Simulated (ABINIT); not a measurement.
# Na₃BrO: electron bands

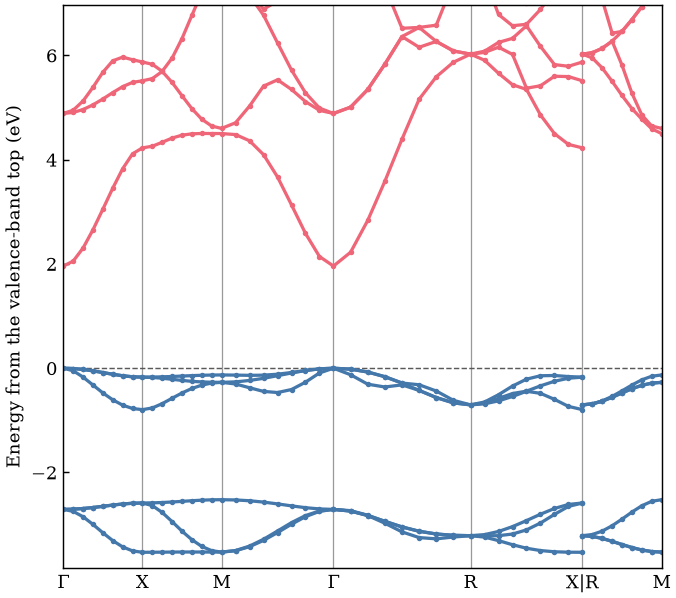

Na₃BrO (space group Pm3̄m, No. 221); a = 4.533 Å. The plot shows bands calculated in ABINIT with the PBEsol functional (a plane-wave cutoff of 1034 eV). Dots are the computed points. Zero is the top of the valence band.

Both band edges lie at Γ on this path. The gap is 1.96 eV and direct on this path, to within 0.01 eV. The top valence bands (3 of them) reach down to −0.8 eV. A gap of 1.7 eV parts them from the next set. Gaps from PBEsol tend to fall short of measured ones, often by a third or more. Spin–orbit coupling isn't included. Whether Na₃BrO takes this structure at room conditions isn't tested here.

| point | highest filled (eV) | lowest empty (eV) | difference (eV) |
| --- | --- | --- | --- |
| Γ | 0.00 | 1.96 | 1.96 |
| X | −0.17 | 4.23 | 4.40 |
| M | −0.13 | 4.50 | 4.63 |
| R | −0.70 | 6.03 | 6.73 |

Wall times in the study that this comes from, which may hold more runs than are used here (ABINIT, PBEsol, Na3BrO, 5 atoms, cutoff 38 Ha), all on 4 MPI ranks of Arm Neoverse V1, shared host:

| run | k-mesh | wall time |
| --- | --- | --- |
| SCF | 4×4×4 | 24 s |
| bands | – | 35 s |

Each time is that of one step. Some steps read the files of earlier runs, which need not all be listed here.
